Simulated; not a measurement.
# CrCl₃ seen along its three axes

CrCl₃ in the trigonal space group R3̄; a = 5.766 Å and c = 16.805 Å. The picture shows the structure after relaxing cell and atoms with LDA.

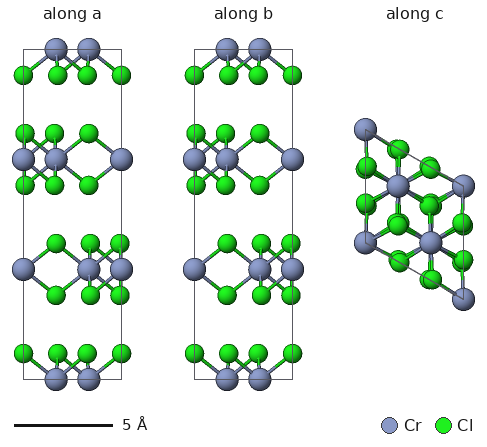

Down c the outline of the cell is a rhombus with angles of 60° and 120°, 5.77 Å on a side. The other two views show the cell's height c = 16.80 Å.

Measured cost: 67 s on 8 threads of Arm Neoverse V2, shared host (cell relaxation, LDA, spin-polarised, CrCl3, 8 atoms, k-mesh 6×6×6, cutoff 420 eV).
